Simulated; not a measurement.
# Monolayer MnGa2S4: surface electronic structure, part 2 of 5

How far below the vacuum do the levels of monolayer MnGa2S4 lie, and where along the normal do they sit?

DFT, PBEsol, plane-wave PAW, default files, scalar-relativistic.

So far. Step 2 (The crystal that the slab is cut from): The run ends at a pressure of -3.59 GPa, with forces up to 0.30 eV/Å.

## Step 3: Relaxation

System of this step: MnGa2S4. The cell holds 7 atoms: 4 S, 2 Ga and 1 Mn. Cell: a = 3.745 Å, b = 3.745 Å, c = 24.124 Å, α = 90.0°, β = 90.0°, γ = 120.0°. It derives from MnGa2S4. How the cell was made: sheets cut from a layered crystal; 1 sheet. Regions: L1, 1 atom (1 S); L2, 1 atom (1 Ga); L3, 1 atom (1 S); in, 2 atoms (1 Ga and 1 S); rest, 2 atoms (1 Mn and 1 S). Vacuum lies along c.

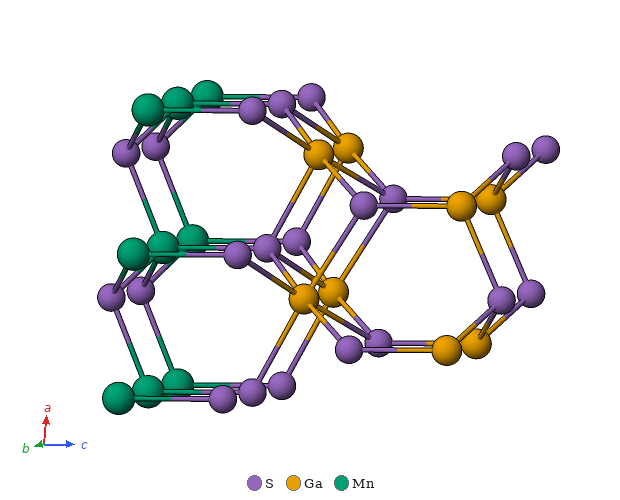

The cell of this step (sulfur purple, gallium orange, manganese teal). 2×2×1 cells are drawn. Some periodic images of atoms are drawn too.

The cut or typed positions aren't at rest, and spectra shift with geometry, so the relaxation comes first. A dipole correction cancels the field between unlike faces. A dispersion term is on.

input.yaml reads:

```yaml
crystal:
  lattice:
    - [3.744889754, 0.0, 0.0]
    - [-1.872444877, 3.243169661, 0.0]
    - [0.0, 0.0, 24.1236431326]
  atoms:
    - { symbol: S, position: [0.666666667, 0.333333333, 0.689101685] }
    - { symbol: Ga, position: [0.333333333, 0.666666667, 0.650374673] }
    - { symbol: S, position: [0.333333333, 0.666666667, 0.555707385] }
    - { symbol: Ga, position: [0.666666667, 0.333333333, 0.497669562] }
    - { symbol: S, position: [0.0, 0.0, 0.44758083] }
    - { symbol: Mn, position: [0.0, 0.0, 0.346619356], spin: 4.0 }
    - { symbol: S, position: [0.666666667, 0.333333333, 0.310898315] }
magnetization:
  spin_polarized: true
kpoints:
  mp_grid: { grid: [12, 12, 1] }
scf:
  occupations: { method: fermi_dirac, width: 0.05 }
  n_extra_bands: 8
hamiltonian:
  xc: pbesol
  pseudopotentials: { kind: paw }
  dispersion: d3bj
output:
  forces: true
  write_potential: true
  volumetric_format: []
efield:
  axis: 3
  dipole_correction: true
relax:
  f_tol: 0.03
  max_steps: 45
```

Run with:

```console
$ dft run input.yaml --threads 4 --pin off --max-ram 12288MiB --backend cpu --events-out ev --progress --plain --runs-dir out
```

Numbers of over 12 decimals in the logs are rounded to 6 here.

The program printed:

```text
[...]
Crystal: 7 atoms, lattice volume = 292.989 Å³
Basis set: ecut = 420 eV, 5769 PW (Γ), exchange–correlation on 54×54×324 points (8 copies of the dense FFT grid, shifted against one another)
Bands: 41, of which v1, the nominal top of the filled ones, is band 33 counted from 1 (32 counted from 0)
Symmetry: 6 space group operations
k-points: 19 of 144 (time reversal used)
[...]
Starting moments: Σ|m| = 4 μB on 1 of 7 sites
[...]
SCF iter   1: F=—  HF=-14900.448514 eV  |F-HF|=—  |Δ(HF+E_count)|=         —  Δρ=1.84e-2 (↑1.84e-2 ↓1.70e-2)  dr2=6.00e0  dr2_m=2.67e-1  M=4.578 μB ∫|m|=4.609 μB  β_m=1.00  ethr=3.10e-3  p=-0.000 e·Å  D=-1.02e-7 V/Å  ΔV_dip=0.00 eV  dr2_dipole=1.74e0  V_vac-E_F(+/−)=5.64/5.64 eV  ⟨swp⟩=9.8  Hψ=7267  notcnv=0
[...]
efield: sawtooth ramp at fractional position 0.9500 (placed from the atoms, in the widest stretch of the axis that holds none; the zero of the levels goes with the place), width 0.1000; the density the first Hamiltonian is built on has a dipole p = -0.000 e·Å; the dipole correction subtracts the counter field D = -1.02e-7 V/Å, which shifts the + side's vacuum level by +0.00 eV against the − side's; the planar-averaged density in the ramp window peaks in size at 5.5e-6 e/Å³
[...]
spin=Collinear: LDOS preconditioning applied to the charge; magnetization (m = ρ↑ − ρ↓) channel mixes plain (no charge-response kernel on spin).
SCF iter   2: F=—  HF=-14899.860470 eV  |F-HF|=—  |Δ(HF+E_count)|=   5.88e-1  Δρ=9.47e-3 (↑9.42e-3 ↓9.47e-3)  dr2=1.59e0  dr2_m=4.45e-3  M=4.565 μB ∫|m|=4.608 μB  β_m=0.36  ethr=3.10e-3  p=0.110 e·Å  D=6.82e-2 V/Å  ΔV_dip=-1.65 eV  dr2_dipole=2.57e-2  V_vac-E_F(+/−)=4.03/5.68 eV  ⟨swp⟩=3.2  Hψ=2780  notcnv=0  defer=66
density mixer auto → msr1: a metal under ldos (density of states about μ 0.55 of a free-electron gas's, 58 screened modes)
SCF iter   3: F=—  HF=-14899.793674 eV  |F-HF|=—  |Δ(HF+E_count)|=   6.68e-2  Δρ=7.19e-3 (↑7.19e-3 ↓5.75e-3)  dr2=7.63e-1  dr2_m=2.68e-2  M=4.522 μB ∫|m|=4.577 μB  β_m=0.66  ethr=2.45e-3  p=0.129 e·Å  D=7.94e-2 V/Å  ΔV_dip=-1.91 eV  dr2_dipole=3.47e-2  V_vac-E_F(+/−)=3.80/5.71 eV  ⟨swp⟩=2.3  Hψ=2028  notcnv=0  defer=59
[...]
SCF iter   9: F=-14899.760032 eV  HF=-14899.760031 eV  |F-HF|=1.45e-7  |Δ(HF+E_count)|=   2.27e-7  Δρ=9.30e-6 (↑9.30e-6 ↓8.46e-6)  dr2=4.87e-7  dr2_m=1.36e-7  M=4.421 μB ∫|m|=4.545 μB  ethr=1.10e-8  p=0.122 e·Å  D=7.54e-2 V/Å  ΔV_dip=-1.82 eV  dr2_dipole=2.45e-8  V_vac-E_F(+/−)=3.94/5.76 eV  ⟨swp⟩=9.1  Hψ=13427  notcnv=0
SCF 1 converged in 9 iterations: F = -14899.760032 eV  dr2 = 4.87e-7
[...]
relax step   1: F+E_penalty+E_count = -14899.76003160 eV  Δ(F+E_penalty+E_count) = +0.000e0 eV  max|allowed force component| = 5.244e-1 eV/Å  Δτ_max = 0.0000 Å  (9 SCF iters, dr2 threshold 2.25e-5 eV, accepted)
[...]
Starting moments: Σ|m| = 4 μB on 1 of 7 sites; this step starts from the density that it was given
[...]
iter 1 solved again at ethr=1.11e-4 eV; its pass at ethr=3.10e-3 eV (dr2=7.20e-2 eV) is discarded
SCF iter   1: F=—  HF=-14899.819989 eV  |F-HF|=—  |Δ(HF+E_count)|=         —  Δρ=3.90e-3 (↑3.90e-3 ↓3.76e-3)  dr2=7.27e-2  dr2_m=1.26e-2  M=4.393 μB ∫|m|=4.508 μB  β_m=1.00  ethr=1.11e-4  p=0.122 e·Å  D=7.54e-2 V/Å  ΔV_dip=-1.82 eV  dr2_dipole=3.03e-3  V_vac-E_F(+/−)=3.91/5.73 eV  ⟨swp⟩=1.7  Hψ=7090  notcnv=0  defer=50
efield: sawtooth ramp at fractional position 0.9500 (handed on by an earlier solve), width 0.1000; the density the first Hamiltonian is built on has a dipole p = 0.122 e·Å; the dipole correction subtracts the counter field D = 7.54e-2 V/Å, which shifts the + side's vacuum level by -1.82 eV against the − side's; the planar-averaged density in the ramp window peaks in size at 2.8e-6 e/Å³
[...]
spin=Collinear: Resta preconditioning applied to the charge; magnetization (m = ρ↑ − ρ↓) channel mixes plain (no charge-response kernel on spin).
SCF iter   2: F=—  HF=-14899.824066 eV  |F-HF|=—  |Δ(HF+E_count)|=   4.08e-3  Δρ=2.26e-3 (↑2.25e-3 ↓2.26e-3)  dr2=4.26e-2  dr2_m=6.89e-4  M=4.421 μB ∫|m|=4.532 μB  β_m=1.00  ethr=1.11e-4  p=0.111 e·Å  D=6.87e-2 V/Å  ΔV_dip=-1.66 eV  dr2_dipole=5.50e-3  V_vac-E_F(+/−)=3.97/5.63 eV  ⟨swp⟩=2.1  Hψ=2194  notcnv=0  defer=52  κ⁻¹=1.0e0(r=1)
density mixer auto → broyden: gapped, with many states about μ (density of states about μ 0.56 of a free-electron gas's, 58 screened modes)
SCF iter   3: F=—  HF=-14899.824032 eV  |F-HF|=—  |Δ(HF+E_count)|=   3.45e-5  Δρ=1.78e-3 (↑1.78e-3 ↓1.70e-3)  dr2=3.57e-2  dr2_m=3.84e-4  M=4.400 μB ∫|m|=4.510 μB  β_m=1.00  ethr=6.56e-5  p=0.123 e·Å  D=7.57e-2 V/Å  ΔV_dip=-1.83 eV  dr2_dipole=1.29e-2  V_vac-E_F(+/−)=3.88/5.71 eV  ⟨swp⟩=1.7  Hψ=1614  notcnv=0  defer=53  κ⁻¹=1.5e-1(r=2)
[...]
SCF iter  10: F=-14899.821217 eV  HF=-14899.821230 eV  |F-HF|=1.39e-5  |Δ(HF+E_count)|=   1.09e-7  Δρ=1.93e-5 (↑1.57e-5 ↓1.93e-5)  dr2=1.17e-5  dr2_m=3.14e-8  M=4.406 μB ∫|m|=4.518 μB  ethr=1.64e-8  p=0.116 e·Å  D=7.16e-2 V/Å  ΔV_dip=-1.73 eV  dr2_dipole=2.99e-6  V_vac-E_F(+/−)=3.97/5.70 eV  ⟨swp⟩=9.2  Hψ=11538  notcnv=0
SCF 2 converged in 10 iterations: F = -14899.821217 eV  dr2 = 1.17e-5
relax step   2: F+E_penalty+E_count = -14899.82121657 eV  Δ(F+E_penalty+E_count) = -6.118e-2 eV  max|allowed force component| = 3.570e-1 eV/Å  Δτ_max = 0.1581 Å  (10 SCF iters, dr2 threshold 1.72e-5 eV, accepted)
SCF iter   1: F=—  HF=-14899.835198 eV  |F-HF|=—  |Δ(HF+E_count)|=         —  Δρ=1.51e-3 (↑1.51e-3 ↓7.97e-4)  dr2=1.60e-2  dr2_m=2.51e-3  M=4.370 μB ∫|m|=4.478 μB  β_m=1.00  ethr=4.38e-5  p=0.116 e·Å  D=7.16e-2 V/Å  ΔV_dip=-1.73 eV  dr2_dipole=6.32e-3  V_vac-E_F(+/−)=3.97/5.70 eV  ⟨swp⟩=3.3  Hψ=3706  notcnv=0  defer=55
[...]
SCF iter   5: F=-14899.833734 eV  HF=-14899.833737 eV  |F-HF|=3.76e-6  |Δ(HF+E_count)|=   8.34e-6  Δρ=3.19e-5 (↑3.19e-5 ↓2.09e-5)  dr2=6.44e-6  dr2_m=1.47e-6  M=4.381 μB ∫|m|=4.484 μB  ethr=1.23e-8  p=0.110 e·Å  D=6.82e-2 V/Å  ΔV_dip=-1.65 eV  dr2_dipole=3.63e-6  V_vac-E_F(+/−)=4.00/5.64 eV  ⟨swp⟩=9.8  Hψ=13658  notcnv=0
SCF 3 converged in 5 iterations: F = -14899.833734 eV  dr2 = 6.44e-6
relax step   3: F+E_penalty+E_count = -14899.83373355 eV  Δ(F+E_penalty+E_count) = -1.252e-2 eV  max|allowed force component| = 8.523e-2 eV/Å  Δτ_max = 0.0403 Å  (5 SCF iters, dr2 threshold 7.96e-6 eV, accepted)
SCF iter   1: F=—  HF=-14899.834226 eV  |F-HF|=—  |Δ(HF+E_count)|=         —  Δρ=2.57e-4 (↑2.57e-4 ↓1.59e-4)  dr2=6.01e-4  dr2_m=7.19e-5  M=4.375 μB ∫|m|=4.477 μB  β_m=1.00  ethr=9.85e-6  p=0.110 e·Å  D=6.82e-2 V/Å  ΔV_dip=-1.65 eV  dr2_dipole=2.89e-4  V_vac-E_F(+/−)=4.00/5.64 eV  ⟨swp⟩=2.1  Hψ=3010  notcnv=0  defer=52
[...]
SCF iter   7: F=-14899.834320 eV  HF=-14899.834320 eV  |F-HF|=1.66e-8  |Δ(HF+E_count)|=   1.46e-7  Δρ=8.88e-7 (↑8.88e-7 ↓8.00e-7)  dr2=3.32e-9  dr2_m=1.24e-9  M=4.376 μB ∫|m|=4.478 μB  ethr=1.52e-11  p=0.109 e·Å  D=6.75e-2 V/Å  ΔV_dip=-1.63 eV  dr2_dipole=2.23e-10  V_vac-E_F(+/−)=4.01/5.63 eV  ⟨swp⟩=6.6  Hψ=10465  notcnv=0
SCF 4 converged in 7 iterations: F = -14899.834320 eV  dr2 = 3.32e-9
relax step   4: F+E_penalty+E_count = -14899.83431960 eV  Δ(F+E_penalty+E_count) = -5.860e-4 eV  max|allowed force component| = 2.968e-2 eV/Å  Δτ_max = 0.0069 Å  (7 SCF iters, accepted)
NSCF: frozen V_eff on 19 k-points
the band table was solved once a step of the walk had ended and its energy, with any forces and stress, was formed, with the checks that follow a solve (8301 applications of the Hamiltonian). They found nothing against the state; the energy, forces and stress were not computed again (output.eigenvalues in the input reference)
WARN: The output density's exchange-correlation potential varies sharply where the density is thin. Do not read a vacuum level from v_tot or v_xc, or from such a field of the output density. On a cell that repeats whose density bears no net charge and no dipole along the vacuum's axis use v_es (v_loc + v_h of the components); under efield.dipole_correction with no amplitude use v_es + v_field, which holds any externa [...]
SCF converged after 7 iterations
Magnetization: 4.3763 μB (34.6882 up, 30.3118 down)
Absolute magnetization: 4.4758 μB (∫|ρ↑−ρ↓|, with the PAW one-centre terms)
[...]
Per-site moments (μB) at R_I (Å): [(0.00348633, 0.970301), (0.00212672, 0.917555), (0.00788222, 0.917555), (-0.00407482, 1.013713), (0.014189, 0.969338), (3.643233, 0.945692), (0.071954, 0.945692)]
Free energy (F): -14899.834320 eV
[...]
Internal energy: -14899.819719 eV  (E = F + TS)
E sigma→0 (E₀):  -14899.827019 eV
Entropy (-TS):   -0.014601 eV (-2.086 meV/atom)
Fermi energy:    1.276796 eV
Dipole field:    D = 0.067467 V/Å  (p = 0.109240 e·Å, saw-weighted, corrected)
Work function:   Φ+ = 4.0050 eV   Φ− = 5.6326 eV
Levels:          The Fermi level and band energies are counted from a zero that moves with the ramp; work functions are not
[...]
--- Forces (eV/Å), atoms counted from 1 ---
  atom   1  S      0.00000000    -0.00000000     0.01700757
  atom   2  Ga    -0.00000000     0.00000000    -0.02967705
  atom   3  S     -0.00000000     0.00000000     0.01587668
  atom   4  Ga    -0.00000000     0.00000000    -0.00404788
  atom   5  S      0.00000000    -0.00000000     0.00372535
  atom   6  Mn     0.00000000    -0.00000000    -0.00393574
  atom   7  S      0.00000000    -0.00000000     0.00106355
  max |Σ_I F_I| component: 1.25e-5 eV/Å
--- Band table (eV; the first three rows and the last of 38) ---
  k-point 0 ↑: bands = [... 29 lower, -1.1819, -0.8662, -0.8662, 0.5114, 1.2121, 2.0199, 2.2802, 2.2802, ... 4 higher]
  k-point 1 ↑: bands = [... 29 lower, -1.3164, -1.0043, -0.7722, 0.8018, 1.4524, 1.8980, 2.1657, 2.2874, ... 4 higher]
  k-point 2 ↑: bands = [... 29 lower, -1.4642, -1.2340, -0.6995, 0.9292, 1.2340, 1.8670, 1.9100, 2.4570, ... 4 higher]
  k-point 18 ↓: bands = [... 29 lower, -0.8844, 1.3884, 1.9716, 2.4213, 2.6015, 3.1600, 3.3237, 3.3297, ... 4 higher]
--- Relaxed structure (4 steps of the walk, 4 accepted, 0 SCFs on fresh bases) ---
  F+E_penalty+E_count = -14899.83431960 eV   max|allowed force component| = 2.968e-2 eV/Å
  atoms:
    - { symbol: S, position: [0.666667, 0.333333, 0.683864] }
    - { symbol: Ga, position: [0.333333, 0.666667, 0.645459] }
    - { symbol: S, position: [0.333333, 0.666667, 0.553252] }
    - { symbol: Ga, position: [0.666667, 0.333333, 0.496767] }
    - { symbol: S, position: [4.021063620201979e-17, -4.2294210461295264e-17, 0.448345] }
    - { symbol: Mn, position: [4.105702643745247e-17, -4.229421046129526e-17, 0.350934] }
    - { symbol: S, position: [0.666667, 0.333333, 0.319331] }
```

Run time: 16 s. Hardware: 4 threads of AMD EPYC 9R45, shared host; peak memory 0.99 GiB.

Step by step:

```csv
step,energy less that of the first step (eV),largest force component (eV/Å)
1,0.0000,0.5244
2,-0.0612,0.3570
3,-0.0737,0.0852
4,-0.0743,0.0297
```

The run keeps the 6 symmetry operations that it works with, so distortions that break them were not tested.

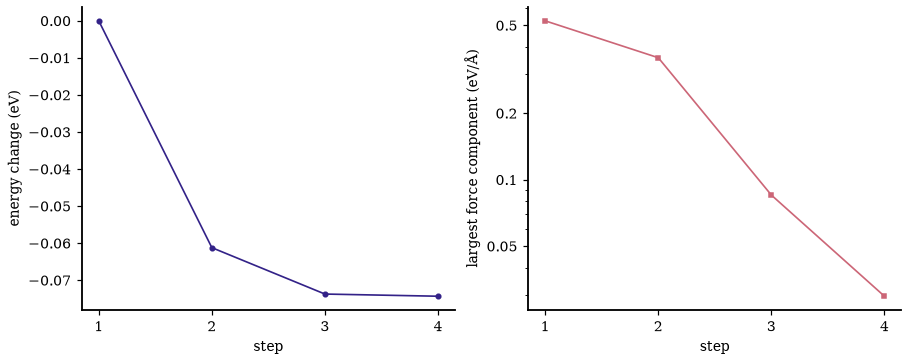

Energy and largest force along the relaxation.

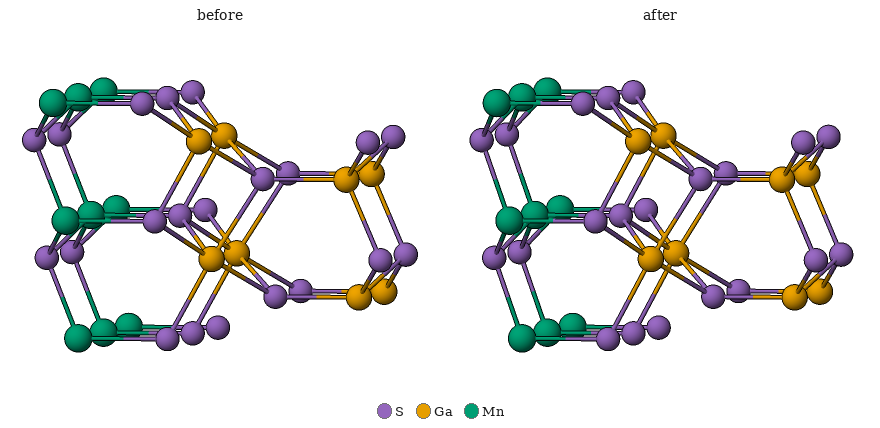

Before and after, at one scale.

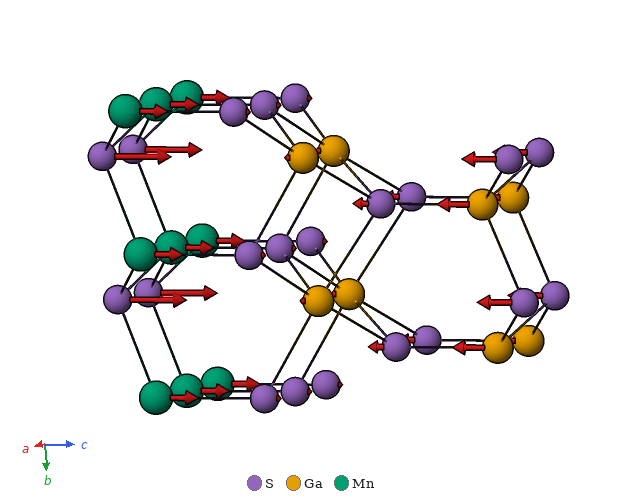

Displacements in the relaxation, exaggerated; the longest in the cell stands for 0.20 Å. 2×2×1 cells are drawn. Some periodic images of atoms are drawn too.

The atoms that moved most (Å):

| atom | dx | dy | dz | length |
| --- | --- | --- | --- | --- |
| S7 | 0.000 | 0.000 | 0.203 | 0.203 |
| S1 | 0.000 | 0.000 | -0.126 | 0.126 |
| Ga2 | 0.000 | 0.000 | -0.119 | 0.119 |
| Mn6 | 0.000 | 0.000 | 0.104 | 0.104 |
| S3 | 0.000 | 0.000 | -0.059 | 0.059 |
| Ga4 | 0.000 | 0.000 | -0.022 | 0.022 |
| S5 | 0.000 | 0.000 | 0.018 | 0.018 |

Numbers from this step:

```
free energy               : -14899.8343 eV
energy at zero smearing   : -14899.8270 eV
smearing term TS          : 0.01460 eV
Fermi energy              : 1.277 eV
magnetization             : 4.376 μB
absolute magnetization    : 4.476 μB
site moments              : 0.003486, 0.002127, 0.007882, -0.004075, 0.01419, 3.643, 0.07195 μB
work function, upper face : 4.005 eV
work function, lower face : 5.632 eV
```

The relaxation ends 11 meV an atom lower, with a largest force component of 0.030 eV/Å.

(Part 2 of 5 ends here.)

[Logs are printed without paths, hosts, clocks, repeated set-up lines and the standing remarks that a program may print on its own settings, such as how far it seeks lower states.]

[Hosts, paths, dates, database ids (printed as entryN), source tags and the programs' standing remarks are cut or masked in the printed files.]

[Maps of the electrostatic potential energy from the program leave out the sawtooth potential of an applied field or a dipole correction, so their vacuum need not be flat; work functions include it.]
